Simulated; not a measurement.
Single-point calculation of SiH4Se

System: SiH4Se.
Method: RKS wB97X-V/def2-TZVPP.

The geometry comes from this level: PBE0-D4/def2-TZVP.

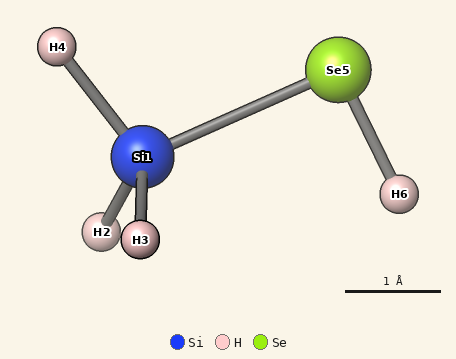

**Figure 1.** The input geometry (ball-and-stick view, seen at a tilt; atoms are numbered from 1 in the order of the input). Bond lengths as drawn: H–Se 1.47 Å, H–Si 1.48 Å and Se–Si 2.28 Å.

Key numbers:

```tsv
quantity	value
outcome	converged
total energy	−73285.9250 eV
SCF solution under orbital rotations	stable
hardware	4 threads of Oxide Virtual Turin-like, 27 GiB of memory available, shared host
wall time	3.9 s (CPU time 13 s)
peak memory	0.46 GiB
```

The input:
```yaml
crystal:
  periodic: [false, false, false]
  atoms:
    - {symbol: Si, position_ang: [-1.144908, -0.420678, -0.867773]}
    - {symbol: H, position_ang: [-1.341634, -1.461227, -1.907571]}
    - {symbol: H, position_ang: [-0.779570, -1.076850, 0.412425]}
    - {symbol: H, position_ang: [-2.389213, 0.367122, -0.695546]}
    - {symbol: Se, position_ang: [0.424403, 1.104143, -1.504585]}
    - {symbol: H, position_ang: [1.478499, 0.087836, -1.623527]}
basis:
  gaussian: {orbitals: def2-TZVPP}
hamiltonian: {xc: {name: wB97X-V}}
```

Run as:
```bash
dft run in.yaml --threads 4 --pin off --events-out ev --progress --plain --max-ram 9574MiB
```

The program's output:
```
Functional definition: wB97X-V
  name "wB97X-V"
  cite "Mardirossian & Head-Gordon, Phys. Chem. Chem. Phys. 16, 9904 (2014) doi:10.1039/C3CP54374A"
  cite "Becke, J. Chem. Phys. 107, 8554 (1997) doi:10.1063/1.475007"
  cite "Vydrov & Van Voorhis, J. Chem. Phys. 133, 244103 (2010) doi:10.1063/1.3521275"
  parameter omega = 0.3/bohr
  parameter cx = 0.167
  parameter cx1 = 0.603
  parameter cx2 = 1.194
  parameter css0 = 0.556
  parameter css1 = -0.257
  parameter cos0 = 1.219
  parameter cos1 = -1.850
  parameter b = 6.0
  parameter c = 0.01
  exchange = spin_sum(e_x_unif_sr(omega)*poly(b97_u_x, 1 - cx, cx1, cx2)) + cx*exact_x_sr(omega) + exact_x_lr(omega)
  correlation = spin_sum(e_c_pw_same_spin*poly(b97_u_same, css0, css1))
      + integral(e_c_pw_opposite_spin*poly(b97_u_opposite, cos0, cos1)) + vv10(b, c)
936 factors; their error is unknown
196 factors; integrals over basis functions are off by at most 1.7e-5 eV
mean field evaluation 1: about -73285.2730 eV, gradient 1.0e1 eV
mean field evaluation 2: about -73285.6051 eV, gradient 3.8e0 eV
mean field evaluation 4: about -73285.6484 eV, gradient 3.7e-1 eV
mean field evaluation 8: about -73285.9249 eV, gradient 3.1e-1 eV
mean field evaluation 16: about -73285.9250 eV, gradient 2.3e-5 eV
mean field -73285.92503359 eV, -2693.2080700002 hartree, gradient 2.3e-5 eV, S^2 0.000000; 0 other end points of the search recorded, 0 dependent functions left out
reference -73285.92503179 eV, -2693.2080699341 hartree; 26, 26 occupied and 120, 120 virtual orbitals, 936 factors
Total energy: -73285.92503179 eV, -2693.2080699341 hartree
```
